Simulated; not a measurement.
**Tl_Ca in CaO (Fm-3m): charge-transition levels and formation energies**

Charge states of Tl_Ca in CaO (Fm-3m), set against the band edges. Model: a cell of 54 host atoms with 1 Ca taken out and 1 Tl put in.

Calculated with an electronic-structure code; place-levels on r2SCAN runs: charge-transition levels and formation energies with image-charge correction and potential alignment at the atomic sites; PAW set soft_1.

## (1) Starting point

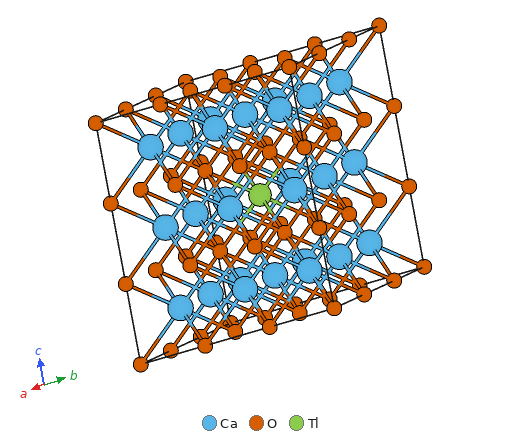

The starting structure, seen slightly off an axis (calcium blue, oxygen orange, thallium green). Bonds to atoms that aren't drawn are left out. Some periodic images of atoms are drawn too.

The cell holds 54 atoms: 26 Ca, 27 O and 1 Tl. Cell: a = 10.173 Å, b = 10.173 Å, c = 10.173 Å, α = 60.0°, β = 60.0°, γ = 60.0°. It derives from CaO (space group Fm-3m). Nearest the centre at fractional (0.667, 0.667, 0.333): Tl51 at 0.00 Å, O28 at 2.40 Å, O44 at 2.40 Å, O32 at 2.40 Å, O34 at 2.40 Å, O46 at 2.40 Å, O50 at 2.40 Å, Ca21 at 3.39 Å.

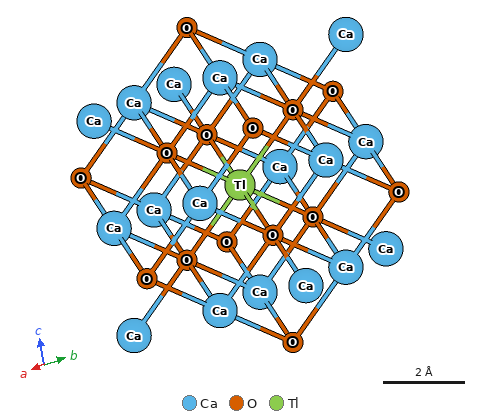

The atoms within 5 Å of the centre.

Coordinates:

```xyz
54
Lattice="0.0000 7.1931 7.1931 7.1931 0.0000 7.1931 7.1931 7.1931 0.0000" Properties=species:S:1:pos:R:3 pbc="T T T"
Ca    0.0000    0.0000    0.0000
O     2.3977    2.3977    2.3977
Ca    2.3977    2.3977    0.0000
O     4.7954    4.7954    2.3977
Ca    4.7954    4.7954    0.0000
O     7.1931    7.1931    2.3977
Ca    2.3977    0.0000    2.3977
O     4.7954    2.3977    4.7954
Ca    4.7954    2.3977    2.3977
O     7.1931    4.7954    4.7954
Ca    7.1931    4.7954    2.3977
O     9.5908    7.1931    4.7954
Ca    4.7954    0.0000    4.7954
O     7.1931    2.3977    7.1931
Ca    7.1931    2.3977    4.7954
O     9.5908    4.7954    7.1931
Ca    9.5908    4.7954    4.7954
O    11.9885    7.1931    7.1931
Ca    0.0000    2.3977    2.3977
O     2.3977    4.7954    4.7954
Ca    2.3977    4.7954    2.3977
O     4.7954    7.1931    4.7954
Ca    4.7954    7.1931    2.3977
O     7.1931    9.5908    4.7954
Ca    2.3977    2.3977    4.7954
O     4.7954    4.7954    7.1931
Ca    4.7954    4.7954    4.7954
O     7.1931    7.1931    7.1931
Ca    7.1931    7.1931    4.7954
O     9.5908    9.5908    7.1931
Ca    4.7954    2.3977    7.1931
O     7.1931    4.7954    9.5908
Ca    7.1931    4.7954    7.1931
O     9.5908    7.1931    9.5908
Ca    9.5908    7.1931    7.1931
O    11.9885    9.5908    9.5908
Ca    0.0000    4.7954    4.7954
O     2.3977    7.1931    7.1931
Ca    2.3977    7.1931    4.7954
O     4.7954    9.5908    7.1931
Ca    4.7954    9.5908    4.7954
O     7.1931   11.9885    7.1931
Ca    2.3977    4.7954    7.1931
O     4.7954    7.1931    9.5908
Ca    4.7954    7.1931    7.1931
O     7.1931    9.5908    9.5908
Ca    7.1931    9.5908    7.1931
O     9.5908   11.9885    9.5908
Ca    4.7954    4.7954    9.5908
O     7.1931    7.1931   11.9885
Tl    7.1931    7.1931    9.5908
O     9.5908    9.5908   11.9885
Ca    9.5908    9.5908    9.5908
O    11.9885   11.9885   11.9885
```

Screening for the image-charge correction: ε∞ = 3.85, ε0 = 16.67, computed on the host (DFPT, PBEsol, on the r2SCAN cell), and a cell off the functional's own equilibrium shifts the ionic part.

The cell's shortest repeat is 10.2 Å.

## (2) What was run first

Levels follow from differences of total energies between charge states, each relaxed by itself.

Random displacements of about 0.05 Å break the site symmetry at the start, so that the relaxation can reach a distorted minimum if there is one. Forces are taken at one point at (¼, ¼, ¼). The cell holds 1 electron more than the neutral one, with a uniform background that keeps it neutral on the whole.

The sampling was tested on the host first: at the k-points planned (1x1x1 shifted 0.25 0.25 0.25) its energy lies 0.005 eV an atom from the dense-mesh value, under the bound of 0.02 eV set for this test; that bounds the host's error, not the defect's.

One state's input; the others differ in charge, spin, start and seed, and in occupations where the table says so.

qm1.relax/input.yaml reads:

```yaml
crystal:
  lattice:
    - [0.0, 2.39769239, 2.39769239]
    - [2.39769239, 0.0, 2.39769239]
    - [2.39769239, 2.39769239, 0.0]
  atoms:
    - { symbol: Ca, position: [0.0, 0.0, 0.0] }
    - { symbol: O, position: [0.5, 0.5, 0.5] }
  supercell: [3, 3, 3]
  defects: [{ substitution: { at: 50, symbol: Tl } }]
total_charge: -1
basis:
  ecutwfc: 500
  xc_grid: 2
hamiltonian:
  xc: r2scan
  pseudopotentials: { kind: paw, paw: { folder: soft_1 } }
kpoints:
  mp_grid: { grid: [1, 1, 1], shift: [0.25, 0.25, 0.25] }
scf:
  occupations: { method: fixed }
  max_iter: 100
output:
  forces: true
  charged_corrections: { epsilon: 3.85, static_epsilon: 16.67 }
relax:
  f_tol: 0.02
  max_steps: 80
  random_displacement: { amplitude: 0.05, seed: 5000 }
checkpoint:
  write: "../qm1.relax.run"
  compress: false
  write_wavefunctions: true
  write_every: 100000
```

Command:

```console
$ dft run input.yaml --threads 4 --pin off --max-ram 15073MiB --backend cpu --events-out ev --progress --plain --runs-dir out
```

The relaxed structure is kept and the sampling changed to a 2×2×2 shifted mesh.

The run of this state that the levels use, under r2SCAN:

qm1.point/input.yaml reads:

```yaml
crystal:
  checkpoint: "../qm1.relax.run"
  host: checkpoint
total_charge: -1
basis:
  ecutwfc: 500
  xc_grid: 2
hamiltonian:
  xc: r2scan
  pseudopotentials: { kind: paw, paw: { folder: soft_1 } }
kpoints:
  mp_grid: { grid: [2, 2, 2], shift: [0.5, 0.5, 0.5] }
scf:
  occupations: { method: fermi_dirac, width: 0.01 }
  max_iter: 100
output:
  forces: true
  eigenvalues: true
  charged_corrections:
    epsilon: 3.85
    static_epsilon: 16.67
    defect_position: [0.666667, 0.666667, 0.333333]
  eigenstates: { localisation: true }
  populations: true
  band_densities: [{ bands: [v1, v1] }, { bands: [c1, c1] }]
  write_density: true
  write_potential: true
  volumetric_format: npy
  elf: true
checkpoint:
  read: "../qm1.relax.run"
  write: "../qm1.point.run"
  compress: false
  write_wavefunctions: false
  write_every: 100000
```

Relaxations under r2SCAN at one point at (¼, ¼, ¼); times on 4 threads of Arm Neoverse V1, shared host:

| charge | moment (μB) | occupations | outcome | steps | largest displacement against the far atoms (Å) | time |
| --- | --- | --- | --- | --- | --- | --- |
| −1 | 0 | fixed | converged | 4 | 0.21 | 84 s |
| 0 | 1 | fixed | converged | 5 | 0.11 | 3.1 min |
| +1 | 0 | fixed | converged | 5 | 0.04 | 97 s |
| +1 | 2 | fixed | converged | 4 | 0.11 | 3.6 min |

Single points under r2SCAN at a 2×2×2 shifted mesh; times on 4 threads of Arm Neoverse V1, shared host:

| charge | moment (μB) | occupations | outcome | time |
| --- | --- | --- | --- | --- |
| −1 | 0 | fermi-dirac | converged | 1.8 min |
| 0 | 1 | fermi-dirac | converged | 4.4 min |
| +1 | 0 | fermi-dirac | converged | 1.8 min |
| +1 | 2 | fermi-dirac | converged | 4.4 min |

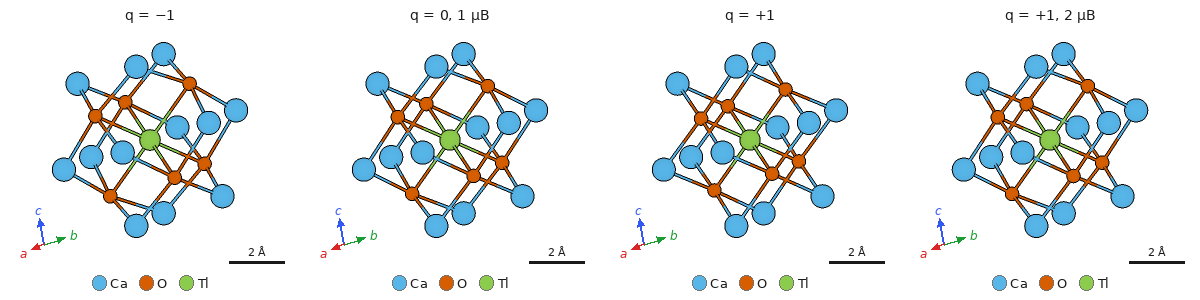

The structures near the centre after relaxation with r2SCAN, by charge.

Distances (Å) from Tl51 to the nearest atoms after relaxation with r2SCAN:

| charge | moment (μB) | 1. | 2. | 3. | 4. | 5. | 6. |
| --- | --- | --- | --- | --- | --- | --- | --- |
| −1 | 0 | O 2.61 | O 2.61 | O 2.61 | O 2.61 | O 2.61 | O 2.61 |
| 0 | 1 | O 2.51 | O 2.51 | O 2.51 | O 2.51 | O 2.51 | O 2.51 |
| +1 | 0 | O 2.36 | O 2.36 | O 2.36 | O 2.36 | O 2.36 | O 2.36 |
| +1 | 2 | O 2.51 | O 2.51 | O 2.51 | O 2.51 | O 2.51 | O 2.51 |

## (3) Levels against the band edges, r2SCAN

A charged cell interacts with its images and the background, and its potential has another zero than the host's. place-levels removes the first by a point-charge model, screened by the static dielectric constant since the ions have relaxed around the charge, and the second by comparing potentials at atoms far from the defect.

The host is a run of the defect-free crystal in the same cutoffs, grids and k-points, so that basis and sampling errors cancel in part in the differences. The host is run in a cell of 2 atoms on a matching mesh. Its band edges are searched through the zone by a band path, so the gap is smaller than, or equal to, that on the mesh. Chemical potentials are energies per atom of Ca (fcc) and Tl (hcp), run with the same functional and cutoff.

levels.point.yaml reads:

```yaml
host:
  run: host.point.run
states: [qm1.point.run, q0_M1.point.run, qp1.point.run, qp1_M2.point.run]
geometry_from:
  qm1.point.run: qm1.relax.run
  q0_M1.point.run: q0_M1.relax.run
  qp1.point.run: qp1.relax.run
  qp1_M2.point.run: qp1_M2.relax.run
chemical_potentials:
  Ca:
    energy: -1821.671293
    dataset: <sha256 of the dataset>
  Tl:
    energy: -11460.43654
    dataset: "<sha256 of the dataset>"
epsilon: 3.85
static_epsilon: 16.67
vertical:
  - { from: qm1.point.run, to: qm1.point_neutral.run }
  - { from: qp1.point.run, to: qp1.point_neutral.run }
  - { from: qp1_M2.point.run, to: qp1_M2.point_neutral.run }
```

Command:

```console
$ dft place-levels levels.point.yaml -- --threads 4 --pin off --max-ram 15073MiB
```

Numbers of over 12 decimals in the logs are rounded to 6 here.

Output:

```text
[... repeated set-up lines and file paths are left out, and long positions are rounded to six places ...]
(+1/0) 2.076 eV above the valence edge, 2.122 eV under the conduction edge
(0/-1) 2.181 eV above the valence edge, 2.017 eV under the conduction edge
formation energy of charge +1: +3.689 eV with the Fermi level at the valence edge
formation energy of charge 0: +5.764 eV with the Fermi level at the valence edge
formation energy of charge -1: +7.945 eV with the Fermi level at the valence edge
vertical -1 to 0: no energy, since no alignment is typed
  the change from vertical[0].from (qm1.point.run) to vertical[0].to (qm1.point_neutral.run): by its potential at epsilon 3.85 it stands at 0.667 0.667 0.333, with an rms radius of about 2.6 Å (1.5 1.5 1.5 Å across the planes of the cell's vectors); [...]
vertical +1 to 0: no energy, since no alignment is typed
  the change from vertical[1].from (qp1.point.run) to vertical[1].to (qp1.point_neutral.run): by its potential at epsilon 3.85 it stands at 0.666 0.667 0.333, with an rms radius of about 2.3 Å (1.3 1.3 1.3 Å across the planes of the cell's vectors); [...]
vertical +1 to 0: no energy, since no alignment is typed
  the change from vertical[2].from (qp1_M2.point.run) to vertical[2].to (qp1_M2.point_neutral.run): by its potential at epsilon 3.85 it stands at 0.674 0.673 0.310, with an rms radius of about 6.9 Å (4.0 4.0 4.0 Å across the planes of the cell's vectors); [...]
  edges by r2scan, gap 4.197 eV; the host is sampled to repeats of 20.35 Å
  the defect's cells are sampled to repeats of 20.35 Å, like sampling
  charge +1: -74283.0443 eV with its correction of +0.301 eV, at epsilon 16.67, aligned at sites: +0.1633 eV, mean over 21 atomic sites at or beyond 5.09 Å from the defect at [0.6667, 0.6667, 0.3333], with +0.000000 for the charge's moments and without [...]
  charge 0: +0.000 eV for its dipole among its images, +0.000 omitted
  charge -1: -74263.9142 eV with its correction of -0.007 eV, at epsilon 16.67, aligned at sites: +0.1443 eV, mean over 21 atomic sites at or beyond 5.09 Å from the defect at [0.6667, 0.6667, 0.3333], with +0.000000 for the charge's moments and without [...]
  charge +1: states[3] (qp1_M2.point.run) stands 2.261 eV higher, with a moment of 2.00 μB against 0.00
  states[3] (qp1_M2.point.run): levels filled in part (TS 0.005 eV): its energy is of no whole electron's
  of states[2] (qp1.point.run): its alignment with the host at atomic sites is doubtful: the cell is too small to show whether the defect's potential has decayed: take a larger one
  of states[1] (q0_M1.point.run): its alignment with the host at atomic sites is doubtful: the cell is too small to show whether the defect's potential has decayed: take a larger one; stability_check_not_made
  of states[0] (qm1.point.run): it parts from the run at its places by a charge that spreads by about 1.5 Å along one vector (1.4 Å or more is wide), by its potential at epsilon 3.85, taken for that of held ions (one typed too small widens it), where the cell [...]
  of states[3] (qp1_M2.point.run): it parts from the run at its places by a charge that spreads by about 4 Å along one vector (1.4 Å or more is wide), by its potential at epsilon 3.85, taken for that of held ions (one typed too small widens it), where the [...]
  of vertical[0].from (qm1.point.run): it parts from the run at its places by a charge that spreads by about 1.5 Å along one vector (1.4 Å or more is wide), by its potential at epsilon 3.85, taken for that of held ions (one typed too small widens it), where [...]
  of vertical[0].to (qm1.point_neutral.run): stability_check_not_made
  of vertical[1].to (qp1.point_neutral.run): stability_check_not_made
  vertical[2].from (qp1_M2.point.run): levels filled in part (TS 0.005 eV): its energy is of no whole electron's
  of vertical[2].from (qp1_M2.point.run): its moments are held at its close (magnetization.spin_locking), by a field of 0.902 eV a Bohr magneton, and its energy and levels are of the state that this holds: a run that lets them go can end lower; [...]
  of vertical[2].to (qp1_M2.point_neutral.run): it set out from the moments of a save, which an earlier run chose (saved_moments_taken); stability_check_not_made
```

Elapsed: 0.48 s, on 4 threads of Arm Neoverse V1, shared host.

Levels between the charges placed, in eV above the valence top:

|  | gap (eV) | (+1/0) | (0/−1) |
| --- | --- | --- | --- |
| r2SCAN | 4.20 | 2.08 | 2.18 |

Corrections by state:

| charge | moment (μB) | image terms and alignment (eV) | band filling (eV) | ε used | over the lowest of its charge, as the program ranks them, band filling apart (eV) |
| --- | --- | --- | --- | --- | --- |
| +1 | 0.0 | 0.301 | - | 16.67 | 0.000 |
| 0 | 1.0 | 0.000 | - | - | 0.000 |
| −1 | 0.0 | -0.007 | - | 16.67 | 0.000 |
| +1 | 2.0 | 0.209 | - | 16.67 | 2.261 |

The charged structures listed were also run neutral, and place-levels reads from each pair, by the potential or the spins, how wide the charge is by which they differ; that can be the carrier of either run.

| charge | rms radius (Å) | spread where it is widest against the cell (Å) | wide from (Å) | reading |
| --- | --- | --- | --- | --- |
| +1 | 2.3 | 1.33 | 1.44 | narrow |
| −1 | 2.6 | 1.48 | 1.44 | wide |

The neutral runs of these pairs need not share the spin of the lowest neutral state, and very wide values only mean spread over the cell.

From the program's caveats on the states, each cut to its opening words:

- charge +1, 0 (1 μB), −1, +1 (2 μB): its alignment with the host at atomic sites is doubtful: the cell is too small to show whether the defect's potential has decayed: take a larger one
- charge 0 (1 μB), +1 (2 μB): flagged: stability check not made
- charge −1: it parts from the run at its places by a charge that spreads by about 1.5 Å along one vector (1.4 Å or more is wide), by its potential at epsilon 3.85, taken [...]
- charge +1 (2 μB): it parts from the run at its places by a charge that spreads by about 4 Å along one vector (1.4 Å or more is wide), by its potential at epsilon 3.85, taken for [...]
- charge +1 (2 μB): its moments are held at its close (magnetization.spin_locking), by a field of 0.902 eV a Bohr magneton, and its energy and levels are of the state that this [...]

The host's formation energy from the elements is -3.216 eV per atom; it sets how far the chemical potentials can move.

Limit set by the element alone; other compounds of these elements are not counted. Chemical potentials from the elements' reference states: Ca 0.00 eV, O -6.43 eV, Tl 0.00 eV. Formation energy by charge state (Ca-rich; gap 4.20 eV):

| charge | at valence top (eV) | at conduction bottom (eV) | correction included (eV) |
| --- | --- | --- | --- |
| +1 | 3.69 | 7.89 | 0.30 |
| 0 | 5.76 | 5.76 | 0.00 |
| −1 | 7.94 | 3.75 | -0.01 |

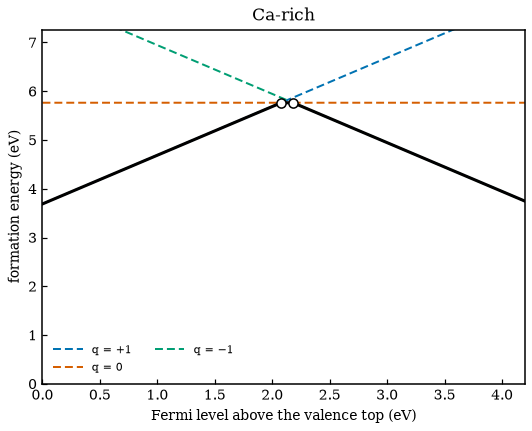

Formation energy against Fermi level; the thick line follows the lowest charge state and circles mark the transition levels.

Limit set by the element alone; other compounds of these elements are not counted. Chemical potentials from the elements' reference states: O 0.00 eV, Ca -6.43 eV, Tl 0.00 eV. Formation energies (O-rich), with the Fermi level at the valence top and at the conduction bottom (gap 4.20 eV):

| charge | at valence top (eV) | at conduction bottom (eV) | correction included (eV) |
| --- | --- | --- | --- |
| +1 | -2.74 | 1.45 | 0.30 |
| 0 | -0.67 | -0.67 | 0.00 |
| −1 | 1.51 | -2.69 | -0.01 |

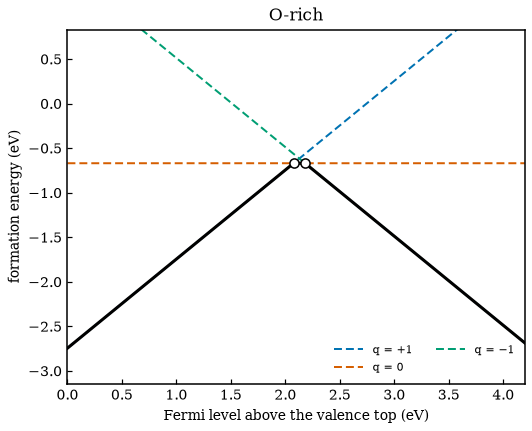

Formation energy against Fermi level; the thick line follows the lowest charge state and circles mark the transition levels.

## (4) Effect of the sampling

The relaxations' own energies give the levels at their sampling, for comparison.

levels.relax_mesh.yaml reads:

```yaml
host:
  run: host.relax.run
states: [qm1.relax.run, q0_M1.relax.run, qp1.relax.run, qp1_M2.relax.run]
chemical_potentials:
  Ca:
    energy: -1821.671293
    dataset: <sha256 of the dataset>
  Tl:
    energy: -11460.43654
    dataset: "<sha256 of the dataset>"
```

Command:

```console
$ dft place-levels levels.relax_mesh.yaml -- --threads 4 --pin off --max-ram 15073MiB
```

Output:

```text
(+1/0) 2.039 eV above the valence edge, 2.144 eV under the conduction edge
(0/-1) 2.144 eV above the valence edge, 2.039 eV under the conduction edge
formation energy of charge +1: +3.709 eV with the Fermi level at the valence edge
formation energy of charge 0: +5.749 eV with the Fermi level at the valence edge
formation energy of charge -1: +7.893 eV with the Fermi level at the valence edge
  edges by r2scan, gap 4.183 eV; the host is sampled to repeats of 10.17 Å
[... the lines on each state left out ...]
```

Wall time 0.14 s (4 threads).

Levels between neighbouring charges, in eV above the valence top:

|  | gap (eV) | (+1/0) | (0/−1) |
| --- | --- | --- | --- |
| one point at (¼, ¼, ¼) | 4.18 | 2.04 | 2.14 |
| a 2×2×2 shifted mesh | 4.20 | 2.08 | 2.18 |

Going from one point at (¼, ¼, ¼) to a 2×2×2 shifted mesh moves the levels that carry no band-filling term by up to 0.04 eV and formation energies against the elements by up to 0.05 eV.

## (5) What came out

```
gap of the host                                                          : 4.20 eV (r2SCAN)
level (plus 1/0)                                                         : 2.08 eV above the valence top
level (0/minus 1)                                                        : 2.18 eV above the valence top
lowest of the charges placed, just above the valence top (0.02 eV)       : +1
lowest of the charges placed, just below the conduction bottom (0.02 eV) : −1
lowest formation energy at mid-gap of the charges run, Ca-rich           : 5.76 eV
lowest formation energy at mid-gap of the charges run, O-rich            : -0.67 eV
```

**Reading.** Of the charges placed (−1, 0 and +1), the lowest changes at 2.08 eV (+1/0) and 2.18 eV (0/−1) above the valence top, in a gap of 4.20 eV. Charges above +1 and below −1 were not placed, so these runs say nothing of levels that involve them. States placed: +1 at 0 μB and 2 μB; 0 at 1 μB; −1 at 0 μB. Other spin states or structures, where not listed, weren't placed. Tl is taken at its element; compounds, which aren't counted here, bound the chemical potentials and would shift these formation energies. The lowest formation energy (O-rich) is negative across the gap, so the defect would form by itself: these chemical potentials lie beyond what competing compounds allow, or the host is unstable against it. Going from one point at (¼, ¼, ¼) to a 2×2×2 shifted mesh moves the levels that carry no band-filling term by up to 0.04 eV and formation energies against the elements by up to 0.05 eV. The program doubts the alignment of potentials for at least one state, a sign that the cell is small. Limits: r2SCAN makes the gap too small and tends to spread out bound carriers; where a gas molecule sets a chemical potential or the host's formation energy, its binding is uncorrected; spin–orbit coupling, which can matter with heavy atoms, is left out.

[Logs are printed without paths, hosts, clocks, repeated set-up lines and the standing remarks that a program may print on its own settings, such as how far it seeks lower states.]

[Hosts, paths, dates, database ids (printed as entryN), source tags and the programs' standing remarks are cut or masked in the printed files.]

[Where a table of states has a column of steps, it counts the stored structures, which are thinned; the runs took as many ionic steps or more.]

[A defect's name tells the site on which it was built; relaxed atoms can leave that site.]

[For some hosts the program warned that the k-mesh of the response run may be too coarse for force constants and the static dielectric constant; such warnings are not shown here.]
